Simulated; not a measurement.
CoGe$_{18}$Si$_{17}$: geometry relaxation (part 1 of 3)

- system: CoGe$_{18}$Si$_{17}$ (defect cell, 36 atoms in the cell)
- method: DFT PBE, scalar-relativistic, plane waves, PAW, spin-polarised

The structure derives from a Materials Project entry. It belongs to a series of runs on one base structure; here: Co on a Si site (b), charge +0, atoms relaxed at the host's cell, started again with a moment of 3 μB. Figures and captions count atoms from 1; the log counts them from 0 in places.

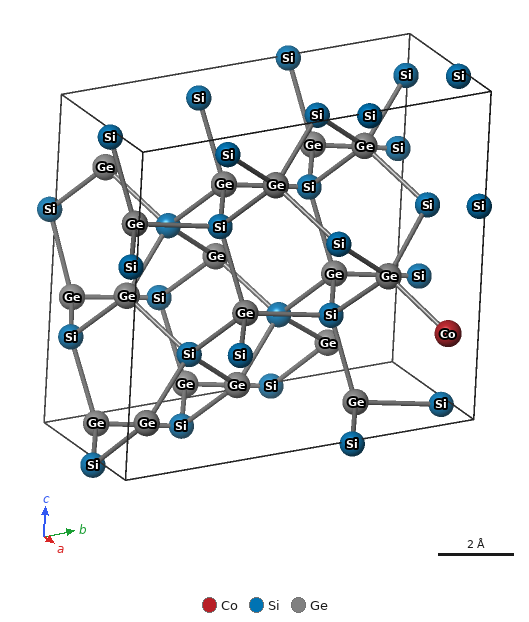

The structure as given in the input (ball-and-stick view of the cell of the calculation, seen slightly off an axis). An atom can appear more than once, as a periodic image. Near neighbours in the periodic cell (some may lie outside the picture): Co has 4 Ge at 2.32 to 2.34 Å; Si has 4 Ge at 2.42 to 2.45 Å; Ge has 1 Co at 2.32 to 2.34 Å and 3 Si at 2.44 to 2.45 Å; Ge has 4 Si at 2.42 to 2.45 Å.

Results in brief:

- outcome: converged
- electrons treated: 337
- free energy: −93241.5892 eV
- Fermi energy: 7.033 eV
- gap on the k-point mesh: 0.43 eV
- net moment of the cell: 1.00 μB
- integrated absolute moment: 1.47 μB
- final volume: 788.86 Å³
- largest force (length of the vector) at the end: 0.016 eV/Å
- hardware: 4 threads of Intel Xeon @ 2.50GHz (Skylake/Cascade Lake), 192 GiB of memory available, shared host
- wall time: 3 min (CPU time 11 min)
- peak memory: 3.5 GiB

The input:
```yaml
crystal:
  lattice:
    - [-5.9144535465, 3.4147113472, -6.5099938009]
    - [5.9144535465, 3.4147113472, -6.5099938009]
    - [0.0, -6.8294226944, -6.5099938009]
  atoms:
    - { symbol: Co, position: [0.9293562048, 0.9297023852, 0.2623693512], spin: 3.0 }
    - { symbol: Si, position: [0.263187357, 0.9311178793, 0.9316561312] }
    - { symbol: Si, position: [0.5986157086, 0.2634615939, 0.2639142293] }
    - { symbol: Si, position: [0.2632313666, 0.5989696276, 0.2638986828] }
    - { symbol: Si, position: [0.9307754844, 0.2634329806, 0.9316023772] }
    - { symbol: Si, position: [0.59856295, 0.9311951471, 0.5961703556] }
    - { symbol: Si, position: [0.2642767888, 0.2645949487, 0.597351019] }
    - { symbol: Si, position: [0.5977844122, 0.5981391014, 0.9309396142] }
    - { symbol: Si, position: [0.9308981258, 0.5988586615, 0.5961748863] }
    - { symbol: Si, position: [0.316785137, 0.9866170955, 0.3192893976] }
    - { symbol: Si, position: [0.6544042563, 0.9877626874, 0.9874406868] }
    - { symbol: Si, position: [0.9863138893, 0.3170871502, 0.3193322999] }
    - { symbol: Si, position: [0.6544594735, 0.6546914111, 0.3206624512] }
    - { symbol: Si, position: [0.3197164198, 0.32010913, 0.9859550893] }
    - { symbol: Si, position: [0.9862845799, 0.986633586, 0.6498412005] }
    - { symbol: Si, position: [0.6529315585, 0.3200400674, 0.6527968663] }
    - { symbol: Si, position: [0.987536224, 0.6546778432, 0.9874461864] }
    - { symbol: Si, position: [0.3197028651, 0.6532562853, 0.6527859321] }
    - { symbol: Ge, position: [0.0491399946, 0.0494077549, 0.3821544967] }
    - { symbol: Ge, position: [0.3893843153, 0.0558445278, 0.0552364138] }
    - { symbol: Ge, position: [0.7222885542, 0.3896621803, 0.3885322536] }
    - { symbol: Ge, position: [0.3894428139, 0.7225925041, 0.3885443372] }
    - { symbol: Ge, position: [0.0554257112, 0.3896272555, 0.0552726261] }
    - { symbol: Ge, position: [0.7222376212, 0.055754248, 0.7224046517] }
    - { symbol: Ge, position: [0.3890105512, 0.389329705, 0.7220241281] }
    - { symbol: Ge, position: [0.7224244041, 0.7226330201, 0.0555388294] }
    - { symbol: Ge, position: [0.0554177963, 0.7225955193, 0.7224118617] }
    - { symbol: Ge, position: [0.4439815401, 0.1113238694, 0.4440073351] }
    - { symbol: Ge, position: [0.7835036684, 0.1055598241, 0.1166056934] }
    - { symbol: Ge, position: [0.1110645428, 0.4443486157, 0.4439698125] }
    - { symbol: Ge, position: [0.7836247218, 0.7839424351, 0.4383480918] }
    - { symbol: Ge, position: [0.4444150751, 0.4447412576, 0.1099628888] }
    - { symbol: Ge, position: [0.1110157973, 0.1112734379, 0.7770981937] }
    - { symbol: Ge, position: [0.7767768729, 0.4448205342, 0.7774874445] }
    - { symbol: Ge, position: [0.1052847398, 0.7838918494, 0.1166406449] }
    - { symbol: Ge, position: [0.4444571376, 0.777121805, 0.7774729429] }
  host:
    lattice:
      - [3.942969031, 0.0, 0.0]
      - [-1.9714845155, 3.4147113472, 0.0]
      - [0.0, 0.0, 6.5099938009]
    atoms:
      - { symbol: Si, position: [0.6666666667, 0.3333333333, 0.8746386437] }
      - { symbol: Si, position: [0.3333333333, 0.6666666667, 0.3746386437] }
      - { symbol: Ge, position: [0.6666666667, 0.3333333333, 0.5003603563] }
      - { symbol: Ge, position: [0.3333333333, 0.6666666667, 0.0003603563] }
basis:
  ecutwfc: 420
  xc_grid: 2
kpoints:
  mp_grid: { grid: [2, 2, 2], shift: [0.5, 0.5, 0.5] }
hamiltonian:
  xc: pbe
scf:
  occupations: { method: gaussian, width: 0.02 }
output:
  forces: true
  stress: false
  eigenvalues: true
  populations: true
  charged_corrections:
    defect_position: [0.93067601, 0.93067601, 0.26400934]
    epsilon: [[14.1614, 0.0, 0.0], [0.0, 14.1614, 0.0], [0.0, 0.0, 15.2747]]
  write_density: true
  write_potential: true
  elf: true
  volumetric_format: npy
magnetization:
  spin_polarized: true
relax:
  adjacent_minimum: "off"
  f_tol: 0.025
  max_steps: 45
```

Launched with:
```bash
dft run input.yaml --threads 4 --pin off --max-ram 10240MiB --backend cpu --events-out ev --progress --plain --runs-dir out
```

The program's output:
```
Engine: dft, x86_64-unknown-linux-gnu
Pseudopotentials: kind: paw
Pseudopotential: Co, paw, valence charge 17, recommended cutoff 420 eV (normal), Co.paw
Pseudopotential: Si, paw, valence charge 4, recommended cutoff 420 eV (normal), Si.paw
Pseudopotential: Ge, paw, valence charge 14, recommended cutoff 420 eV (normal), Ge.paw
Functional definition: PBE
  parameter kappa = 0.804
  parameter beta = 0.06672455060314922
  exchange = pbe_x(kappa = kappa, mu = beta*pi^2/3)
  correlation = pbe_c(beta = beta)
Crystal: 36 atoms, lattice volume = 788.861 Å³
Basis set: ecut = 420 eV, 15405 PW (Γ), exchange–correlation on 128×128×128 points (8 copies of the dense FFT grid, shifted against one another)
Bands: 206, of which v1, the nominal top of the filled ones, is band 169 counted from 1 (168 counted from 0)
Symmetry: 1 space group operations
Space group: P1 (ITA 1), of the structure as read, at distance tolerance 9.2e-5 Å
Magnetic group: BNS 1.1 (UNI 1), of the structure as read, at distance tolerance 9.2e-5 Å
k-points: 4 of 8 (time reversal used)
Non-local potential: Co, projectors of the file, l = 0: 3, l = 1: 2, l = 2: 3, l = 3: 1
Non-local potential: Si, projectors of the file, l = 0: 2, l = 1: 2, l = 2: 2
Non-local potential: Ge, projectors of the file, l = 0: 2, l = 1: 2, l = 2: 3, l = 3: 1
PAW form: soft (Blöchl's): semilocal exchange-correlation on the pseudo side does not see the compensation charge
PAW one-centre angular grid: Co, 590 points (default); XC on 64 Gauss nodes
PAW one-centre angular grid: Si, 110 points (default); XC on 64 Gauss nodes
PAW one-centre angular grid: Ge, 590 points (default); XC on 64 Gauss nodes
Initial density: superposition of atomic densities (chi_scale 0.1, normalization cell)
Starting moments: Σ|m| = 3 μB on 1 of 36 sites
Initial wavefunctions: pseudopotential atomic-orbital guess
Functional: x = pbe(κ = 0.804, μ = 0.2195149727645171), c = pbe(β = 0.06672455060314922)
iter 1 solved again at ethr=2.86e-3 eV; its pass at ethr=3.10e-3 eV (dr2=9.65e0 eV) is discarded
SCF iter   1: F=—  HF=-93241.018030 eV  |F-HF|=—  |Δ(HF+E_count)|=         —  Δρ=2.06e-2 (↑2.02e-2 ↓2.06e-2)  dr2=9.70e0  dr2_m=4.81e-1  M=2.472 μB ∫|m|=2.936 μB  β_m=0.30  ethr=2.86e-3  ⟨swp⟩=1.8  Hψ=8066  notcnv=0
Mixer restart at iter 1: flushing history
preconditioner: auto → Resta (q_TF=auto, 2.368 Å⁻¹)  ε∞=2.7  [insulator: Δε(μ)=0.058 eV  Ē_g=18.141 eV  σ=0.020 eV  W_gap=0.96  n_scr=196 (ndim 8)  ℏωp=24.0 eV  f_vac=0.000  D(μ)=5.70/eV (n_scr^D=20)  ε∞_Penn≈2.7]
spin=Collinear: Resta preconditioning applied to the charge; magnetization (m = ρ↑ − ρ↓) channel mixes plain (no charge-response kernel on spin).
SCF iter   2: F=—  HF=-93240.703265 eV  |F-HF|=—  |Δ(HF+E_count)|=   3.15e-1  Δρ=1.78e-2 (↑1.54e-2 ↓1.78e-2)  dr2=5.68e0  dr2_m=5.75e-1  M=2.036 μB ∫|m|=2.697 μB  β_m=0.64  ethr=2.86e-3  ⟨swp⟩=1.0  Hψ=1648  notcnv=0
preconditioner: auto → Kerker (q_TF=auto, 2.368 Å⁻¹)  [metal: Δε(μ)=0.014 eV  Ē_g=7.765 eV  σ=0.020 eV  W_gap=0.38  n_scr=196 (ndim 8)  ℏωp=16.1 eV  f_vac=0.000  D(μ)=37.39/eV (n_scr^D=330)]
spin=Collinear: Kerker preconditioning applied to the charge; magnetization (m = ρ↑ − ρ↓) channel mixes plain (no charge-response kernel on spin).
SCF iter   3: F=—  HF=-93241.617655 eV  |F-HF|=—  |Δ(HF+E_count)|=   9.14e-1  Δρ=1.41e-2 (↑1.41e-2 ↓3.14e-3)  dr2=7.05e-1  dr2_m=4.12e-1  M=1.000 μB ∫|m|=2.216 μB  β_m=0.69  ethr=1.69e-3  ⟨swp⟩=3.4  Hψ=3500  notcnv=0  defer=110
SCF iter   4: F=—  HF=-93241.583137 eV  |F-HF|=—  |Δ(HF+E_count)|=   3.45e-2  Δρ=1.13e-2 (↑2.70e-3 ↓1.13e-2)  dr2=1.18e0  dr2_m=1.41e-1  M=1.000 μB ∫|m|=1.952 μB  β_m=0.69  ethr=2.09e-4  ⟨swp⟩=3.5  Hψ=3349  notcnv=0  defer=254
SCF iter   5: F=—  HF=-93241.579473 eV  |F-HF|=—  |Δ(HF+E_count)|=   3.66e-3  Δρ=4.69e-3 (↑4.69e-3 ↓1.25e-3)  dr2=1.49e-1  dr2_m=2.89e-2  M=1.000 μB ∫|m|=1.729 μB  β_m=0.65  ethr=2.09e-4  ⟨swp⟩=3.5  Hψ=3109  notcnv=0  defer=256
preconditioner: auto → Resta (q_TF=auto, 2.368 Å⁻¹)  ε∞=5.4  [insulator: Δε(μ)=0.493 eV  Ē_g=7.666 eV  σ=0.020 eV  W_gap=1.00  n_scr=196 (ndim 8)  ℏωp=16.1 eV  f_vac=0.014  D(μ)=0.00/eV (n_scr^D=0)  ε∞_Penn≈5.4]
spin=Collinear: Resta preconditioning applied to the charge; magnetization (m = ρ↑ − ρ↓) channel mixes plain (no charge-response kernel on spin).
SCF iter   6: F=—  HF=-93241.588152 eV  |F-HF|=—  |Δ(HF+E_count)|=         —  Δρ=3.80e-3 (↑3.80e-3 ↓7.13e-4)  dr2=5.94e-2  dr2_m=3.41e-2  M=1.000 μB ∫|m|=1.565 μB  β_m=0.65  ethr=4.42e-5  ⟨swp⟩=2.5  Hψ=3293  notcnv=0  defer=258
SCF iter   7: F=—  HF=-93241.588657 eV  |F-HF|=—  |Δ(HF+E_count)|=   5.05e-4  Δρ=1.36e-3 (↑1.36e-3 ↓7.74e-4)  dr2=3.04e-2  dr2_m=8.83e-4  M=1.000 μB ∫|m|=1.500 μB  β_m=0.72  ethr=1.76e-5  ⟨swp⟩=2.1  Hψ=3039  notcnv=0  defer=258
SCF iter   8: F=—  HF=-93241.588557 eV  |F-HF|=—  |Δ(HF+E_count)|=   9.97e-5  Δρ=5.06e-4 (↑1.14e-4 ↓5.06e-4)  dr2=1.09e-3  dr2_m=6.02e-4  M=1.000 μB ∫|m|=1.481 μB  β_m=0.86  ethr=9.03e-6  ⟨swp⟩=2.5  Hψ=3048  notcnv=0  defer=258
SCF iter   9: F=—  HF=-93241.589111 eV  |F-HF|=—  |Δ(HF+E_count)|=   5.54e-4  Δρ=4.20e-4 (↑2.00e-4 ↓4.20e-4)  dr2=2.26e-3  dr2_m=9.27e-5  M=1.000 μB ∫|m|=1.465 μB  β_m=0.86  ethr=3.24e-7  ⟨swp⟩=2.0  Hψ=3027  notcnv=0  defer=258
SCF iter  10: F=—  HF=-93241.589152 eV  |F-HF|=—  |Δ(HF+E_count)|=   4.09e-5  Δρ=3.09e-5 (↑2.15e-5 ↓3.09e-5)  dr2=2.15e-5  dr2_m=1.84e-6  M=1.000 μB ∫|m|=1.458 μB  β_m=0.80  ethr=3.24e-7  ⟨swp⟩=2.0  Hψ=3016  notcnv=0  defer=258
SCF iter  11: F=—  HF=-93241.589157 eV  |F-HF|=—  |Δ(HF+E_count)|=   4.65e-6  Δρ=3.92e-5 (↑2.26e-5 ↓3.92e-5)  dr2=2.82e-5  dr2_m=5.71e-7  M=1.000 μB ∫|m|=1.457 μB  β_m=0.82  ethr=6.37e-9  ⟨swp⟩=2.0  Hψ=3089  notcnv=0  defer=258
SCF iter  12: F=—  HF=-93241.589162 eV  |F-HF|=—  |Δ(HF+E_count)|=   5.27e-6  Δρ=6.84e-6 (↑6.84e-6 ↓4.29e-6)  dr2=5.30e-7  dr2_m=1.43e-7  M=1.000 μB ∫|m|=1.458 μB  β_m=0.86  ethr=6.37e-9  ⟨swp⟩=2.0  Hψ=2996  notcnv=0  defer=258
SCF iter  13: F=-93241.589157 eV  HF=-93241.589163 eV  |F-HF|=6.18e-6  |Δ(HF+E_count)|=   1.05e-6  Δρ=1.88e-5 (↑1.09e-5 ↓1.88e-5)  dr2=6.87e-6  dr2_m=1.17e-7  M=1.000 μB ∫|m|=1.457 μB  ethr=1.57e-10  ⟨swp⟩=13.2  Hψ=13167  notcnv=0
SCF 1 converged in 13 iterations: F = -93241.589157 eV  dr2 = 6.87e-6
  greatest PAW one-centre occupation: 1.001 electrons in one spin orbital (limit 2), on the Co atom at site 0 (counted from 0), in its partial waves of l = 1
relax step   1: F+E_penalty+E_count = -93241.58915704 eV  Δ(F+E_penalty+E_count) = +0.000e0 eV  max|allowed force component| = 1.600e-2 eV/Å  Δτ_max = 0.0000 Å  (13 SCF iters, dr2 threshold 1.56e-5 eV, accepted)
Initial density: handed on by an earlier stage of this run
Starting moments: Σ|m| = 3 μB on 1 of 36 sites; this step starts from the density that it was given
Initial wavefunctions: those handed on with the density
iter 1 solved again at ethr=5.14e-11 eV; its pass at ethr=3.10e-3 eV (dr2=1.73e-7 eV) is discarded
SCF iter   1: F=—  HF=-93241.589163 eV  |F-HF|=—  |Δ(HF+E_count)|=         —  Δρ=3.51e-6 (↑3.51e-6 ↓1.97e-6)  dr2=1.72e-7  dr2_m=9.03e-9  M=1.000 μB ∫|m|=1.457 μB  β_m=0.65  ethr=5.14e-11  ⟨swp⟩=1.0  Hψ=3862  notcnv=0
preconditioner: auto → Resta (q_TF=auto, 2.368 Å⁻¹)  ε∞=2.7  [insulator: Δε(μ)=0.432 eV  Ē_g=18.192 eV  σ=0.020 eV  W_gap=1.00  n_scr=196 (ndim 8)  ℏωp=24.0 eV  f_vac=0.019  D(μ)=0.00/eV (n_scr^D=0)  ε∞_Penn≈2.7]
spin=Collinear: Resta preconditioning applied to the charge; magnetization (m = ρ↑ − ρ↓) channel mixes plain (no charge-response kernel on spin).
SCF iter   2: F=—  HF=-93241.589163 eV  |F-HF|=—  |Δ(HF+E_count)|=   1.88e-7  Δρ=3.28e-6 (↑3.28e-6 ↓1.96e-6)  dr2=1.06e-7  dr2_m=4.61e-9  M=1.000 μB ∫|m|=1.457 μB  β_m=0.36  ethr=5.10e-11  ⟨swp⟩=3.0  Hψ=3011  notcnv=0
SCF iter   3: F=—  HF=-93241.589163 eV  |F-HF|=—  |Δ(HF+E_count)|=   5.41e-8  Δρ=7.73e-7 (↑7.73e-7 ↓6.57e-7)  dr2=1.80e-8  dr2_m=1.13e-9  M=1.000 μB ∫|m|=1.457 μB  β_m=0.59  ethr=3.16e-11  ⟨swp⟩=2.0  Hψ=2996  notcnv=0
SCF iter   4: F=—  HF=-93241.589163 eV  |F-HF|=—  |Δ(HF+E_count)|=   5.91e-8  Δρ=2.84e-7 (↑2.50e-7 ↓2.84e-7)  dr2=3.11e-9  dr2_m=3.34e-11  M=1.000 μB ∫|m|=1.457 μB  β_m=0.56  ethr=5.35e-12  ⟨swp⟩=2.0  Hψ=2244  notcnv=0
SCF iter   5: F=-93241.589163 eV  HF=-93241.589163 eV  |F-HF|=6.79e-8  |Δ(HF+E_count)|=   1.20e-8  Δρ=2.09e-6 (↑8.41e-7 ↓2.09e-6)  dr2=7.48e-8  dr2_m=2.87e-9  M=1.000 μB ∫|m|=1.457 μB  ethr=1.00e-12  ⟨swp⟩=4.9  Hψ=8808  notcnv=0
SCF 2 converged in 5 iterations: F = -93241.589163 eV  dr2 = 7.48e-8
relax step   2: F+E_penalty+E_count = -93241.58916297 eV  Δ(F+E_penalty+E_count) = -5.933e-6 eV  max|allowed force component| = 1.601e-2 eV/Å  Δτ_max = 0.0000 Å  (5 SCF iters, accepted)
```

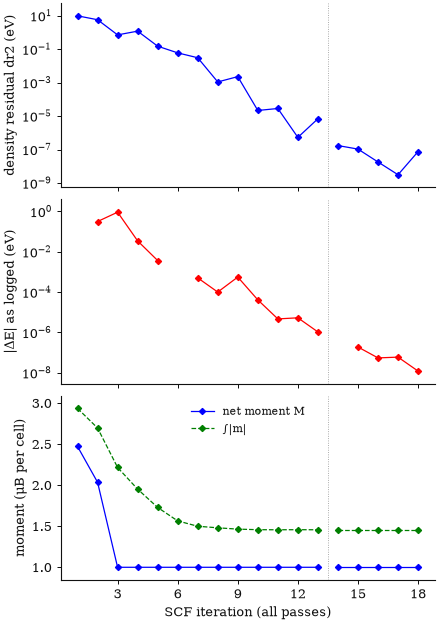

Convergence of the self-consistent field: density residual dr2, size of the energy change and magnetic moment against the SCF iteration. The dotted lines part the SCF passes of the relaxation: geometry steps, rejected trials and re-solves on a re-selected basis. The passes take 13 and 5 iterations. The net moment goes from 2.5 to 1.0 μB per cell.

```
SCF converged after 5 iterations
Magnetization: 1.0000 μB (169.0000 up, 168.0000 down)
Absolute magnetization: 1.4651 μB (∫|ρ↑−ρ↓|, with the PAW one-centre terms)
Spin contamination: 0.1229 ħ² per cell (⟨S²⟩ above its minimum at these occupations)
Per-site moments (μB) at R_I (Å): [(0.8855087286891599, 0.9579541761867615), (0.0016690509316325095, 0.9991800958224253), (0.0016820864277319306, 0.9991682350129648), (0.0016832909971320547, 0.9991651903911131), (0.001663063573463423, 0.9991794993330957), (0.0016770408012171804, 0.9991674063746261), (-8.961499973516611e-5, 0.998124836638013), (-0.0012233783025045759, 0.9972453852991239), (0.0016721126787951914, 0.9991656284643047), (0.0014475902355663046, 0.9990711376326663), (-0.0006467067985918405, 1.0000466556446501), (0.0014437349243138463, 0.9990114901483848), (-0.000647147138071972, 0.9999978429701128), (-0.0007779306327828859, 0.9972294990580726), (0.0014436609545048515, 0.9990260471097714), (-0.0007802545335204835, 0.9971949921131639), (-0.0006466687493067468, 1.0000673110891012), (-0.0007770864654539334, 0.99722697200612), (-0.014862099630039064, 0.9647853438171083), (-0.0020599909365876285, 0.9985995181984407), (-0.002056590518709366, 0.9986119137675441), (-0.002058405775940778, 0.9985712765641999), (-0.0020598554421694085, 0.9986442999638899), (-0.002061892242665615, 0.9986599300765236), (-0.0009268605765941169, 0.9971949921131639), (-0.0021280732628853887, 1.00042822258174), (-0.0020635061382840267, 0.9986788397535279), (-0.0032767140724754796, 0.998124836638013), (-0.007853503328819374, 0.9580113565730893), (-0.003276152684612477, 0.9981618458172513), (-0.00787827975815307, 0.9579541761867615), (0.0003534920033481553, 0.997290387393886), (-0.0032758969183663373, 0.9981259964255698), (0.00035080856757968137, 0.9972453852991239), (-0.007865291238274374, 0.9579693600672416), (0.0003530705714365039, 0.997280740057001)]
Free energy (F): -93241.589163 eV
Harris-Foulkes:  -93241.589163 eV  (|F-HF|=6.79e-8)
Internal energy: -93241.589163 eV  (E = F + TS)
E sigma→0 (E₀):  -93241.589163 eV
Fermi energy:    7.033464 eV
```
